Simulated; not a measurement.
## Single-point calculation of LiNbO3 (part 1 of 2)

- system: LiNbO3 (slab, 30 atoms in the cell)
- method: DFT PBEsol, scalar-relativistic, plane waves, PAW, no spin polarisation

The structure derives from an entry of the Crystallography Open Database. Figures and captions count atoms from 1; the log counts them from 0 in places.

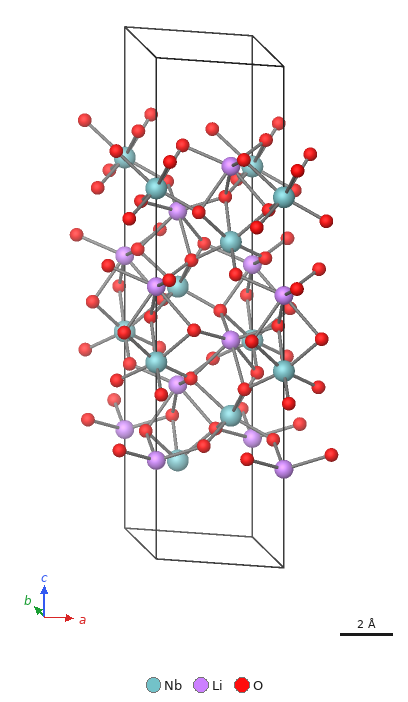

Figure 1. The input geometry (ball-and-stick view of the cell of the calculation, with the vacuum cut short, seen slightly off an axis; bonded neighbours outside the cell are drawn too).

**Summary**

```json
{"quantity": "outcome", "value": "converged"}
{"quantity": "electrons treated", "value": "204"}
{"quantity": "free energy", "value": "−38298.7155 eV"}
{"quantity": "work function, top face", "value": "9.40 eV"}
{"quantity": "work function, bottom face", "value": "3.84 eV"}
{"quantity": "Fermi energy", "value": "1.086 eV"}
{"quantity": "gap on the k-point mesh", "value": "none (metallic)"}
{"quantity": "work function (upper face)", "value": "9.40 eV"}
{"quantity": "largest force (length of the vector)", "value": "3.683 eV/Å"}
{"quantity": "hardware", "value": "4 threads of AMD EPYC (Zen 3), 64 GiB of memory available, shared host"}
{"quantity": "wall time", "value": "31 s (CPU time 1.9 min)"}
{"quantity": "peak memory", "value": "2.1 GiB"}
```

**Remarks**

Warnings of the run: the density in the vacuum is higher than it should be, so vacuum levels may be off; the exchange-correlation potential is rough where the density is thin.

**The input**
```yaml
crystal:
  lattice:
    - [5.134537979, 0.0, 0.0]
    - [-2.5672689895, 4.4466403265, 0.0]
    - [0.0, 0.0, 27.9369268688]
  atoms:
    - { symbol: Nb, position: [0.3333333333, 0.6666666667, 0.2684618833] }
    - { symbol: Li, position: [0.0, 0.0, 0.2936652119] }
    - { symbol: O, position: [0.619952592, 0.6306542855, 0.3191446873] }
    - { symbol: O, position: [0.0107016935, 0.380047408, 0.3191446873] }
    - { symbol: O, position: [0.3693457145, 0.9892983065, 0.3191446873] }
    - { symbol: Nb, position: [0.6666666667, 0.3333333333, 0.3509405692] }
    - { symbol: Li, position: [0.3333333333, 0.6666666667, 0.3761438978] }
    - { symbol: O, position: [0.3440350269, 0.2973209522, 0.4016233732] }
    - { symbol: O, position: [0.7026790478, 0.0467140747, 0.4016233732] }
    - { symbol: O, position: [0.9532859253, 0.6559649731, 0.4016233732] }
    - { symbol: Nb, position: [0.0, 0.0, 0.433419255] }
    - { symbol: Li, position: [0.6666666667, 0.3333333333, 0.4586225837] }
    - { symbol: O, position: [0.2866192586, 0.9639876188, 0.4841020591] }
    - { symbol: O, position: [0.6773683602, 0.7133807414, 0.4841020591] }
    - { symbol: O, position: [0.0360123812, 0.3226316398, 0.4841020591] }
    - { symbol: Nb, position: [0.3333333333, 0.6666666667, 0.5158979409] }
    - { symbol: Li, position: [0.0, 0.0, 0.5411012695] }
    - { symbol: O, position: [0.0107016935, 0.6306542855, 0.566580745] }
    - { symbol: O, position: [0.3693457145, 0.380047408, 0.566580745] }
    - { symbol: O, position: [0.619952592, 0.9892983065, 0.566580745] }
    - { symbol: Nb, position: [0.6666666667, 0.3333333333, 0.5983766268] }
    - { symbol: Li, position: [0.3333333333, 0.6666666667, 0.6235799554] }
    - { symbol: O, position: [0.9532859253, 0.2973209522, 0.6490594308] }
    - { symbol: O, position: [0.3440350269, 0.0467140747, 0.6490594308] }
    - { symbol: O, position: [0.7026790478, 0.6559649731, 0.6490594308] }
    - { symbol: Nb, position: [0.0, 0.0, 0.6808553127] }
    - { symbol: Li, position: [0.6666666667, 0.3333333333, 0.7060586413] }
    - { symbol: O, position: [0.6773683602, 0.9639876188, 0.7315381167] }
    - { symbol: O, position: [0.0360123812, 0.7133807414, 0.7315381167] }
    - { symbol: O, position: [0.2866192586, 0.3226316398, 0.7315381167] }
basis:
  ecutwfc: 420
kpoints:
  mp_grid: { grid: [6, 6, 1] }
hamiltonian:
  xc: pbesol
scf:
  occupations: { method: gaussian, width: 0.05 }
output:
  forces: true
  stress: true
  eigenvalues: true
  write_density: true
  write_potential: true
  elf: true
  volumetric_format: npy
efield:
  axis: 3
  dipole_correction: true
```

Launched with:
```bash
dft run input.yaml --threads 4 --pin off --max-ram 10240MiB --backend cpu --events-out ev --progress --plain --runs-dir out
```

**The program's output**
```
Engine: dft, x86_64-unknown-linux-gnu
Pseudopotentials: kind: paw
Pseudopotential: Nb, paw, valence charge 13, recommended cutoff 420 eV (normal), Nb.paw
Pseudopotential: Li, paw, valence charge 3, recommended cutoff 420 eV (normal), Li.paw
Pseudopotential: O, paw, valence charge 6, recommended cutoff 420 eV (normal), O.paw
Functional definition: PBEsol
  exchange = pbesol_x
  correlation = pbesol_c
Crystal: 30 atoms, lattice volume = 637.840 Å³
Basis set: ecut = 420 eV, 12459 PW (Γ), exchange–correlation on 72×72×384 points (8 copies of the dense FFT grid, shifted against one another)
Bands: 132, of which v1, the nominal top of the filled ones, is band 102 counted from 1 (101 counted from 0)
Symmetry: 3 space group operations
Space group: P3 (ITA 143), of the structure as read, at distance tolerance 8.6e-5 Å
k-points: 8 of 36 (time reversal used)
Non-local potential: Nb, projectors of the file, l = 0: 3, l = 1: 2, l = 2: 2, l = 3: 1
Non-local potential: Li, projectors of the file, l = 0: 3, l = 1: 2, l = 2: 1
Non-local potential: O, projectors of the file, l = 0: 2, l = 1: 2, l = 2: 1
PAW form: soft (Blöchl's): semilocal exchange-correlation on the pseudo side does not see the compensation charge
PAW frozen core: Nb, regenerated for the run's functional, and the local potential with it (the file was generated under x = pbe(κ = 0.804, μ = 0.2195149727645171), c = pbe(β = 0.06672455060314922))
PAW frozen core: O, regenerated for the run's functional, and the local potential with it (the file was generated under x = pbe(κ = 0.804, μ = 0.2195149727645171), c = pbe(β = 0.06672455060314922))
PAW one-centre angular grid: Nb, 590 points (default); XC on 64 Gauss nodes
PAW one-centre angular grid: Li, 110 points (default); XC on 64 Gauss nodes
PAW one-centre angular grid: O, 110 points (default); XC on 64 Gauss nodes
Initial density: superposition of atomic densities (neutral atoms: chi_scale 0, normalization atom), corrected by the library's trained network
Initial wavefunctions: pseudopotential atomic-orbital guess
Functional: x = pbesol(κ = 0.804, μ = 0.12345679012345678), c = pbesol(β = 0.046)
SCF iter   1: F=—  HF=-38299.008738 eV  |F-HF|=—  |Δ(HF+E_count)|=         —  Δρ=1.76e-2  dr2=5.62e0  ethr=1.77e-3  p=-0.651 e·Å  D=-1.85e-1 V/Å  ΔV_dip=5.16 eV  dr2_dipole=2.71e0  V_vac-E_F(+/−)=9.16/4.00 eV  ⟨swp⟩=7.6  Hψ=4667  notcnv=0  defer=112
efield: sawtooth ramp at fractional position 0.9500 (placed from the atoms, in the widest stretch of the axis that holds none; the zero of the levels goes with the place), width 0.1000; the density the first Hamiltonian is built on has a dipole p = -0.651 e·Å; the dipole correction subtracts the counter field D = -1.85e-1 V/Å, which shifts the + side's vacuum level by +5.16 eV against the − side's; the planar-averaged density in the ramp window peaks in size at 3.6e-5 e/Å³
preconditioner: auto → LDOS  [metal: Δε(μ)=0.044 eV  Ē_g=10.248 eV  σ=0.050 eV  W_gap=0.46  n_scr=110 (ndim 8)  ℏωp=17.6 eV  f_vac=0.445  D(μ)=20.50/eV (n_scr^D=122)  β→1.0]
SCF iter   2: F=—  HF=-38299.166362 eV  |F-HF|=—  |Δ(HF+E_count)|=   1.58e-1  Δρ=1.89e-2  dr2=2.95e0  ethr=1.77e-3  p=-0.683 e·Å  D=-1.94e-1 V/Å  ΔV_dip=5.41 eV  dr2_dipole=4.97e-1  V_vac-E_F(+/−)=9.33/3.92 eV  ⟨swp⟩=2.1  Hψ=1766  notcnv=0  defer=164
SCF iter   3: F=—  HF=-38298.743232 eV  |F-HF|=—  |Δ(HF+E_count)|=   4.23e-1  Δρ=6.70e-3  dr2=9.69e-1  ethr=1.45e-3  p=-0.682 e·Å  D=-1.93e-1 V/Å  ΔV_dip=5.41 eV  dr2_dipole=4.44e-1  V_vac-E_F(+/−)=9.32/3.92 eV  ⟨swp⟩=2.4  Hψ=1316  notcnv=0  defer=164
SCF iter   4: F=—  HF=-38298.754636 eV  |F-HF|=—  |Δ(HF+E_count)|=   1.14e-2  Δρ=4.93e-3  dr2=3.53e-1  ethr=4.75e-4  p=-0.690 e·Å  D=-1.96e-1 V/Å  ΔV_dip=5.47 eV  dr2_dipole=1.13e-2  V_vac-E_F(+/−)=9.35/3.89 eV  ⟨swp⟩=2.1  Hψ=1310  notcnv=0  defer=166
SCF iter   5: F=—  HF=-38298.723258 eV  |F-HF|=—  |Δ(HF+E_count)|=   3.14e-2  Δρ=2.33e-3  dr2=1.42e-1  ethr=1.73e-4  p=-0.695 e·Å  D=-1.97e-1 V/Å  ΔV_dip=5.51 eV  dr2_dipole=1.97e-2  V_vac-E_F(+/−)=9.38/3.87 eV  ⟨swp⟩=2.0  Hψ=1347  notcnv=0  defer=170
SCF iter   6: F=—  HF=-38298.723418 eV  |F-HF|=—  |Δ(HF+E_count)|=   1.60e-4  Δρ=2.07e-3  dr2=1.22e-1  ethr=6.97e-5  p=-0.697 e·Å  D=-1.98e-1 V/Å  ΔV_dip=5.53 eV  dr2_dipole=2.17e-2  V_vac-E_F(+/−)=9.38/3.86 eV  ⟨swp⟩=1.8  Hψ=1066  notcnv=0  defer=165
SCF iter   7: F=—  HF=-38298.723479 eV  |F-HF|=—  |Δ(HF+E_count)|=   6.13e-5  Δρ=1.90e-3  dr2=7.91e-2  ethr=6.00e-5  p=-0.700 e·Å  D=-1.99e-1 V/Å  ΔV_dip=5.55 eV  dr2_dipole=3.31e-3  V_vac-E_F(+/−)=9.39/3.84 eV  ⟨swp⟩=1.8  Hψ=988  notcnv=0  defer=165
SCF iter   8: F=—  HF=-38298.715701 eV  |F-HF|=—  |Δ(HF+E_count)|=   7.78e-3  Δρ=9.33e-4  dr2=1.45e-2  ethr=3.88e-5  p=-0.707 e·Å  D=-2.01e-1 V/Å  ΔV_dip=5.61 eV  dr2_dipole=1.65e-4  V_vac-E_F(+/−)=9.40/3.80 eV  ⟨swp⟩=2.0  Hψ=1317  notcnv=0  defer=165
SCF iter   9: F=—  HF=-38298.714339 eV  |F-HF|=—  |Δ(HF+E_count)|=   1.36e-3  Δρ=4.07e-4  dr2=2.54e-3  ethr=7.10e-6  p=-0.709 e·Å  D=-2.01e-1 V/Å  ΔV_dip=5.62 eV  dr2_dipole=1.99e-4  V_vac-E_F(+/−)=9.41/3.79 eV  ⟨swp⟩=2.2  Hψ=1309  notcnv=0  defer=165
SCF iter  10: F=—  HF=-38298.715371 eV  |F-HF|=—  |Δ(HF+E_count)|=   1.03e-3  Δρ=2.94e-4  dr2=1.43e-3  ethr=1.24e-6  p=-0.707 e·Å  D=-2.01e-1 V/Å  ΔV_dip=5.61 eV  dr2_dipole=4.56e-4  V_vac-E_F(+/−)=9.41/3.80 eV  ⟨swp⟩=2.0  Hψ=1324  notcnv=0  defer=165
SCF iter  11: F=—  HF=-38298.715473 eV  |F-HF|=—  |Δ(HF+E_count)|=   1.02e-4  Δρ=2.98e-4  dr2=1.19e-3  ethr=6.99e-7  p=-0.705 e·Å  D=-2.00e-1 V/Å  ΔV_dip=5.59 eV  dr2_dipole=3.84e-4  V_vac-E_F(+/−)=9.40/3.81 eV  ⟨swp⟩=2.0  Hψ=1247  notcnv=0  defer=165
SCF iter  12: F=—  HF=-38298.715425 eV  |F-HF|=—  |Δ(HF+E_count)|=   4.84e-5  Δρ=1.86e-4  dr2=5.09e-4  ethr=5.85e-7  p=-0.704 e·Å  D=-2.00e-1 V/Å  ΔV_dip=5.58 eV  dr2_dipole=2.60e-4  V_vac-E_F(+/−)=9.40/3.82 eV  ⟨swp⟩=2.0  Hψ=914  notcnv=0  defer=165
SCF iter  13: F=—  HF=-38298.715390 eV  |F-HF|=—  |Δ(HF+E_count)|=   3.45e-5  Δρ=7.80e-5  dr2=7.38e-5  ethr=2.49e-7  p=-0.703 e·Å  D=-1.99e-1 V/Å  ΔV_dip=5.57 eV  dr2_dipole=1.56e-5  V_vac-E_F(+/−)=9.40/3.83 eV  ⟨swp⟩=1.5  Hψ=907  notcnv=0  defer=165
SCF iter  14: F=—  HF=-38298.715487 eV  |F-HF|=—  |Δ(HF+E_count)|=   9.64e-5  Δρ=6.32e-5  dr2=6.38e-5  ethr=3.62e-8  p=-0.702 e·Å  D=-1.99e-1 V/Å  ΔV_dip=5.57 eV  dr2_dipole=2.23e-5  V_vac-E_F(+/−)=9.40/3.83 eV  ⟨swp⟩=2.0  Hψ=1440  notcnv=0  defer=165
SCF iter  15: F=—  HF=-38298.715496 eV  |F-HF|=—  |Δ(HF+E_count)|=   8.95e-6  Δρ=2.75e-5  dr2=6.29e-6  ethr=3.13e-8  p=-0.702 e·Å  D=-1.99e-1 V/Å  ΔV_dip=5.56 eV  dr2_dipole=1.92e-7  V_vac-E_F(+/−)=9.40/3.84 eV  ⟨swp⟩=2.0  Hψ=994  notcnv=0  defer=165
SCF iter  16: F=—  HF=-38298.715498 eV  |F-HF|=—  |Δ(HF+E_count)|=   1.94e-6  Δρ=1.84e-5  dr2=4.64e-6  ethr=3.08e-9  p=-0.702 e·Å  D=-1.99e-1 V/Å  ΔV_dip=5.56 eV  dr2_dipole=3.52e-6  V_vac-E_F(+/−)=9.40/3.84 eV  ⟨swp⟩=2.0  Hψ=1611  notcnv=0  defer=165
SCF iter  17: F=—  HF=-38298.715505 eV  |F-HF|=—  |Δ(HF+E_count)|=   7.20e-6  Δρ=1.11e-5  dr2=1.31e-6  ethr=2.28e-9  p=-0.702 e·Å  D=-1.99e-1 V/Å  ΔV_dip=5.56 eV  dr2_dipole=7.83e-7  V_vac-E_F(+/−)=9.40/3.84 eV  ⟨swp⟩=1.8  Hψ=981  notcnv=0  defer=165
SCF iter  18: F=—  HF=-38298.715508 eV  |F-HF|=—  |Δ(HF+E_count)|=   2.84e-6  Δρ=6.15e-6  dr2=2.27e-7  ethr=6.41e-10  p=-0.702 e·Å  D=-1.99e-1 V/Å  ΔV_dip=5.56 eV  dr2_dipole=1.34e-8  V_vac-E_F(+/−)=9.40/3.84 eV  ⟨swp⟩=2.2  Hψ=1254  notcnv=0  defer=165
SCF iter  19: F=—  HF=-38298.715508 eV  |F-HF|=—  |Δ(HF+E_count)|=   1.80e-7  Δρ=3.70e-6  dr2=2.41e-7  ethr=4.90e-11  p=-0.702 e·Å  D=-1.99e-1 V/Å  ΔV_dip=5.56 eV  dr2_dipole=1.00e-7  V_vac-E_F(+/−)=9.40/3.84 eV  ⟨swp⟩=25.4  Hψ=9400  notcnv=0
SCF iter  20: F=—  HF=-38298.715508 eV  |F-HF|=—  |Δ(HF+E_count)|=   4.40e-8  Δρ=2.70e-6  dr2=1.13e-7  ethr=1.11e-10  p=-0.702 e·Å  D=-1.99e-1 V/Å  ΔV_dip=5.56 eV  dr2_dipole=3.83e-8  V_vac-E_F(+/−)=9.40/3.84 eV  ⟨swp⟩=1.2  Hψ=894  notcnv=0
SCF iter  21: F=-38298.715508 eV  HF=-38298.715508 eV  |F-HF|=1.60e-8  |Δ(HF+E_count)|=   1.22e-7  Δρ=1.35e-6  dr2=2.31e-8  ethr=4.90e-11  p=-0.702 e·Å  D=-1.99e-1 V/Å  ΔV_dip=5.56 eV  dr2_dipole=1.89e-9  V_vac-E_F(+/−)=9.40/3.84 eV  ⟨swp⟩=12.2  Hψ=7130  notcnv=0
WARN: efield: at this solve's end the planar-averaged density reaches 1.83e-5 e/Å³ inside the ramp window [0.9142, 0.0858] (bound 1e-5 e/Å³); the window's nearer edge stands 5.10 Å from this solve's nearest atom along the axis. Its work functions, free energy, forces, stress, dipole, levels and responses can be off, and this figure does not tell by how much. A short vacuum, a low `basis.ecutwfc` or `basis.ecutrho_ratio` and negative occupations (`scf.occupations.method`) can put density there. See the manual's quickstart, § The vacuum guard
SCF 1 converged in 21 iterations: F = -38298.715508 eV  dr2 = 2.31e-8
  greatest PAW one-centre occupation: 1.000 electrons in one spin orbital (limit 2), on the Li atom at site 16 (counted from 0), in its partial waves of l = 0
```

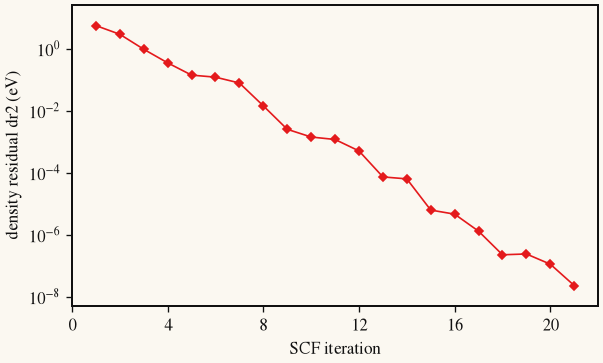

Figure 2. Convergence of the self-consistent field: density residual dr2 against the SCF iteration. The residual falls almost steadily, with no more than small rises.

```
WARN: The output density's exchange-correlation potential varies sharply where the density is thin. Do not read a vacuum level from v_tot or v_xc, or from such a field of the output density. On a cell that repeats whose density bears no net charge and no dipole along the vacuum's axis use v_es (v_loc + v_h of the components); under efield.dipole_correction with no amplitude use v_es + v_field, which holds any external_charges[].barrier, or the levels of the report's work_function block, which leave it out; under a non-zero efield.amplitude the vacuum is tilted and has no level; on a cell that repeats and bears such a dipole with no correction it is tilted too, and efield.dipole_correction with no amplitude gives each side of its ramp a level where efield: is served; in a cell that repeats whose density bears a net charge (total_charge, or a fill off its count) it is curved and has none; of a slab under crystal.periodic whose density bears no net charge use v_es, which has a level on each side, short of where the two are joined; of another it falls or rises all the way out and has none; of a slab beside external_charges read slab_vacuum_level instead, which it has where they leave it neutral. The grid or the basis barely resolves most such structure, and the values can differ between equally converged runs; as a rule a tighter scf.convergence.dr2_threshold does not remove it. Where the density itself ripples (under the LDA too) a higher basis.ecutwfc lessens it. The files hold the spikes' plane waves up to the density's cutoff. Files: v_tot_of_output_density and the like, and their columns of v_z.tsv (output.write_potential); v_xc_of_output_density and the like, and their columns of v_comp_z.tsv (output.write_potential_components). Measured: with its Gaussian average of σ = 0.25 Å subtracted twice, the exchange-correlation potential is over 0.1 eV at 141 of the grid points where the equally averaged density (valence and model cores) is under 1e-3 e/Å³, and 0.297 eV at the most among them, at an averaged density of 6.4e-7 e/Å³. The input density's (outcome.potential() and, of a run that writes arrays, v_tot and v_xc) is over 0.1 eV, so measured, at 106 points of its own thin density, 0.393 eV at the most. See output.write_potential in the manual, Limitations
SCF converged after 21 iterations
Free energy (F): -38298.715508 eV
Harris-Foulkes:  -38298.715508 eV  (|F-HF|=1.60e-8)
Internal energy: -38298.672884 eV  (E = F + TS)
E sigma→0 (E₀):  -38298.694196 eV
Entropy (-TS):   -0.042624 eV (-1.421 meV/atom)
Fermi energy:    1.085833 eV
Dipole field:    D = -0.199128 V/Å  (p = -0.701911 e·Å, saw-weighted, corrected)
Work function:   Φ+ = 9.3988 eV   Φ− = 3.8359 eV
Levels:          The Fermi level and band energies are counted from a zero that moves with the ramp; work functions are not
Vacuum region:   at the solve's end the planar-averaged density reaches 1.83e-5 e/Å³ inside the ramp window [0.9142, 0.0858] (bound 1e-5 e/Å³)
--- Per-component energies (eV) ---
  E_band       = -3083.179465
  E_kinetic    = 5617.915750
  E_local      = -207386.941108  (includes V_loc(G=0)·N_el)
  E_nonlocal   = 1376.487332
  E_hartree    = 100839.349484
  E_xc         = -2410.076250
  E_vxc        = -3023.985225  (∫ρ·V_xc dr)
  E_paw        = -20953.490175  (= ΣΔE_a)
  E_vpaw       = -1349.786918  (= ΣTr[D̂ρ^β])
  E_aug_tail   = 0.043596  (compensation charges beyond the density's cutoff)
  E_efield     = 0.069885  (sawtooth field / dipole correction)
  E_vefield    = 4.355183  (∫n·V_field dr)
  E_ewald      = 84616.201167
  E_core_change = 1.767436  (= ΣΔE_core)
  E_smearing   = -0.042624  (= −TS)
  E_closure    = -0.000000  (closes the sum)
  Σ components = -38298.715508   (vs F -38298.715508, Δ=0.00e0)
```
